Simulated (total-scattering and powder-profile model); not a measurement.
# CoSi: G(r) from the crystal structure

CoSi (space group P2₁3, No. 198); a = 4.438 Å. G(r) = 4πr(ρ(r) − ρ₀) was simulated for neutrons from the atoms' positions and thermal motion, cut at Q = 25 Å⁻¹ as a measurement would be.

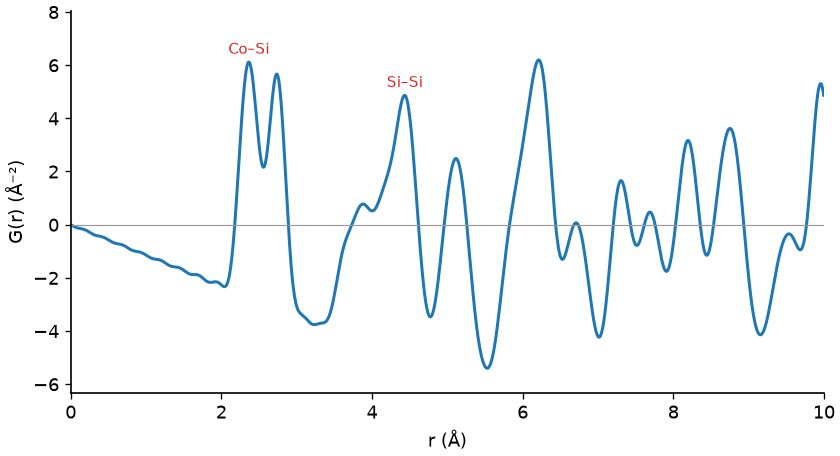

The first peak, at 2.36 Å, comes from Co–Si pairs: in the structure Co has four Si neighbours at 2.28 to 2.33 Å. Co–Si pairs at 2.47 Å lie under the same peak or beside it. Next come Co–Co pairs at 2.72 Å and Si–Si pairs at 2.75 Å. Below the first distance there are no pairs, so G(r) falls along −4πρ₀r, here with ρ₀ = 0.092 atoms/Å³; the ripples on that line and between the peaks come from the cut at Q = 25 Å⁻¹.
